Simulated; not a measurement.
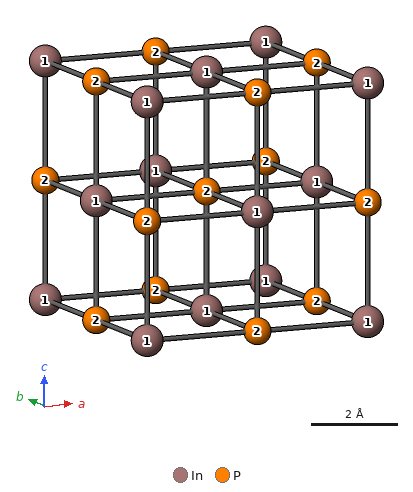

The structure as given in the input (ball-and-stick view of the cell 4 times as large as that of the calculation, set on its symmetry axes, seen at an oblique angle; atoms are numbered from 1 in the order of the input). An atom can appear more than once, as a periodic image.

## Single-point calculation of InP

The run: single-point calculation of InP (2 atoms in the cell). Method and program: DFT PBE+D3(BJ), scalar-relativistic, plane waves, PAW, no spin polarisation.

The structure derives from an entry of the Crystallography Open Database. Figures and captions count atoms from 1; the log counts them from 0 in places.

### Output
```
Engine: dft, aarch64-unknown-linux-gnu
Pseudopotentials: kind: paw
Pseudopotential: In, paw, valence charge 13, recommended cutoff 420 eV (normal), In.paw
Pseudopotential: P, paw, valence charge 5, recommended cutoff 420 eV (normal), P.paw
Functional definition: PBE
  parameter kappa = 0.804
  parameter beta = 0.06672455060314922
  exchange = pbe_x(kappa = kappa, mu = beta*pi^2/3)
  correlation = pbe_c(beta = beta)
Crystal: 2 atoms, lattice volume = 46.542 Å³
Basis set: ecut = 420 eV, 941 PW (Γ), exchange–correlation on 54×54×54 points (8 copies of the dense FFT grid, shifted against one another)
Bands: 13, of which v1, the nominal top of the filled ones, is band 9 counted from 1 (8 counted from 0)
Symmetry: 48 space group operations
Space group: Fm-3m (ITA 225), of the structure as read, at distance tolerance 3.6e-5 Å
k-points: 16 of 216
Non-local potential: In, projectors of the file, l = 0: 2, l = 1: 2, l = 2: 2, l = 3: 2
Non-local potential: P, projectors of the file, l = 0: 2, l = 1: 2, l = 2: 2
PAW form: soft (Blöchl's): semilocal exchange-correlation on the pseudo side does not see the compensation charge
PAW one-centre angular grid: In, 590 points (default); XC on 64 Gauss nodes
PAW one-centre angular grid: P, 110 points (default); XC on 64 Gauss nodes
Initial density: superposition of atomic densities (neutral atoms: chi_scale 0, normalization atom), corrected by the library's trained network
Initial wavefunctions: pseudopotential atomic-orbital guess
Functional: x = pbe(κ = 0.804, μ = 0.2195149727645171), c = pbe(β = 0.06672455060314922)
SCF iter   1: F=—  HF=-6354.152025 eV  |F-HF|=—  |Δ(HF+E_count)|=         —  Δρ=3.54e-3  dr2=1.34e-2  ethr=1.77e-3  ⟨swp⟩=6.2  Hψ=1273  notcnv=0
preconditioner: auto → none  [insulator: Δε(μ)=0.135 eV  Ē_g=14.389 eV  σ=0.100 eV  W_gap=0.51  n_scr=14 (ndim 8)  ℏωp=23.1 eV  f_vac=0.000  D(μ)=2.03/eV (n_scr^D=14)  ε∞_Penn≈3.6]
SCF iter   2: F=—  HF=-6354.146535 eV  |F-HF|=—  |Δ(HF+E_count)|=   5.49e-3  Δρ=1.63e-3  dr2=9.36e-4  ethr=7.47e-5  ⟨swp⟩=2.9  Hψ=507  notcnv=0
SCF iter   3: F=—  HF=-6354.146248 eV  |F-HF|=—  |Δ(HF+E_count)|=   2.87e-4  Δρ=5.00e-4  dr2=8.14e-5  ethr=5.20e-6  ⟨swp⟩=2.0  Hψ=349  notcnv=0
SCF iter   4: F=—  HF=-6354.146259 eV  |F-HF|=—  |Δ(HF+E_count)|=   1.08e-5  Δρ=1.05e-4  dr2=3.16e-6  ethr=4.52e-7  ⟨swp⟩=2.9  Hψ=369  notcnv=0
SCF iter   5: F=—  HF=-6354.146262 eV  |F-HF|=—  |Δ(HF+E_count)|=   3.09e-6  Δρ=4.47e-5  dr2=1.01e-6  ethr=1.76e-8  ⟨swp⟩=2.5  Hψ=348  notcnv=0
SCF iter   6: F=-6354.146261 eV  HF=-6354.146261 eV  |F-HF|=1.00e-8  |Δ(HF+E_count)|=   3.38e-7  Δρ=6.44e-6  dr2=1.56e-8  ethr=5.56e-10  ⟨swp⟩=5.3  Hψ=1111  notcnv=0
SCF 1 converged in 6 iterations: F = -6354.146261 eV  dr2 = 1.56e-8
  greatest PAW one-centre occupation: 0.982 electrons in one spin orbital (limit 2), on the In atom at site 0 (counted from 0), in its partial waves of l = 2
```

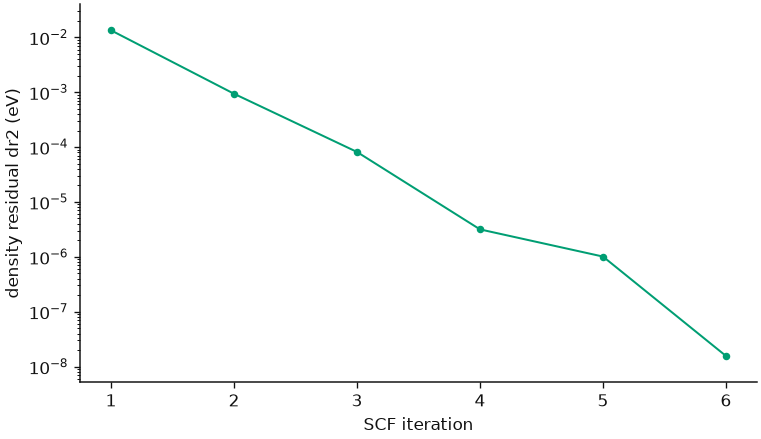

Convergence of the self-consistent field: density residual dr2 against the SCF iteration. The residual falls at every step.

```
SCF converged after 6 iterations
Free energy (F): -6354.146261 eV
Harris-Foulkes:  -6354.146261 eV  (|F-HF|=1.00e-8)
Internal energy: -6354.136003 eV  (E = F + TS)
E sigma→0 (E₀):  -6354.141132 eV
Entropy (-TS):   -0.010259 eV (-5.129 meV/atom)
Fermi energy:    7.910016 eV
--- Per-component energies (eV) ---
  E_band       = -33.022392
  E_kinetic    = 308.955414
  E_local      = -1253.688884  (includes V_loc(G=0)·N_el)
  E_nonlocal   = 401.062956
  E_hartree    = 489.620916
  E_xc         = -274.997855
  E_vxc        = -157.731905  (∫ρ·V_xc dr)
  E_paw        = -4724.240635  (= ΣΔE_a)
  E_vpaw       = -310.859153  (= ΣTr[D̂ρ^β])
  E_aug_tail   = 0.000029  (compensation charges beyond the density's cutoff)
  E_ewald      = -1300.165069
  E_disp       = -0.682873  (pairwise vdW)
  E_smearing   = -0.010259  (= −TS)
  E_closure    = -0.000000  (closes the sum)
  Σ components = -6354.146261   (vs F -6354.146261, Δ=0.00e0)
--- Forces (eV/Å), atoms counted from 1 ---
  atom   1  In    -0.00000000     0.00000000     0.00000000
  atom   2  P      0.00000000    -0.00000000     0.00000000
  max |Σ_I F_I| component: 1.84e-30 eV/Å
--- Stress (GPa, compression-positive) ---
       -7.486787      -0.000000       0.000000
        0.000000      -7.486787       0.000000
       -0.000000      -0.000000      -7.486787
  P = ⅓ Tr σ = -7.4868 GPa (-74.868 kbar)
--- Band table (eV; the first three rows and the last of 16) ---
  k-point 0: bands = ["-6.1535", "-6.1535", "-6.1390", "-6.1390", "-6.1390", "-3.4518", "7.6912", "7.6912", "7.6912", "7.7555", "14.9880", "14.9880", "14.9880"]
  k-point 1: bands = ["-6.1633", "-6.1633", "-6.1391", "-6.1253", "-6.1253", "-3.1476", "5.2546", "7.7395", "7.7395", "9.7344", "13.5588", "13.7993", "13.7993"]
  k-point 2: bands = ["-6.1861", "-6.1861", "-6.1411", "-6.0945", "-6.0945", "-2.3320", "2.9496", "7.9012", "7.9012", "10.4264", "12.0540", "12.0540", "12.6383"]
  k-point 15: bands = ["-6.3311", "-6.1493", "-6.1437", "-6.0887", "-6.0562", "-0.8094", "3.7439", "3.9789", "5.0977", "8.7814", "13.2744", "13.6504", "15.8147"]
```

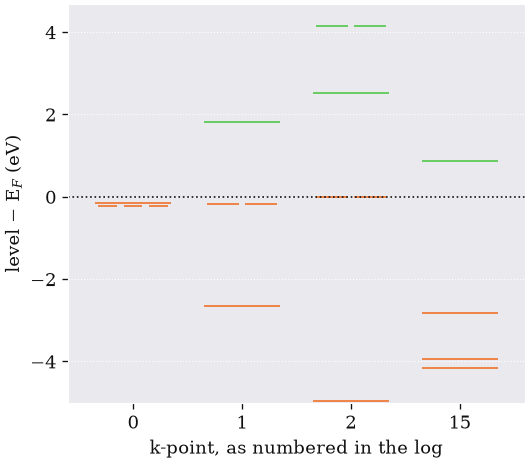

Kohn–Sham levels near the Fermi level (dotted) at the few k-points that the log prints; levels within 0.02 eV of each other stand side by side. The system is metallic on the full mesh.

This output came from the following input.

### Input file
```yaml
crystal:
  lattice:
    - [0.0, 2.855, 2.855]
    - [2.855, 0.0, 2.855]
    - [2.855, 2.855, 0.0]
  atoms:
    - { symbol: In, position: [0.0, 0.0, 0.0] }
    - { symbol: P, position: [0.5, 0.5, 0.5] }
basis:
  ecutwfc: 420
kpoints:
  mp_grid: { grid: [6, 6, 6] }
hamiltonian:
  xc: pbe
  dispersion: d3bj
scf:
  occupations: { method: gaussian, width: 0.1 }
output:
  forces: true
  stress: true
  eigenvalues: true
```

Launch command:
```bash
dft run input.yaml --threads 4 --pin off --max-ram 10240MiB --backend cpu --events-out ev --progress --plain --runs-dir out
```

### Results in brief

- outcome: converged
- space group (tolerance 0.01 Å): Fm-3m (225)
- electrons treated: 18
- free energy: −6354.1463 eV
- Fermi energy: 7.910 eV
- gap on the k-point mesh: none (metallic)
- pressure: −7.49 GPa
- largest force (length of the vector): under 0.001 eV/Å
- hardware: 4 threads of Arm Neoverse V2, 24 GiB of memory available, shared host
- peak memory: 0.29 GiB

### Remarks

The cell is under a tension of 7.5 GPa at this level, so it is not at its equilibrium volume.
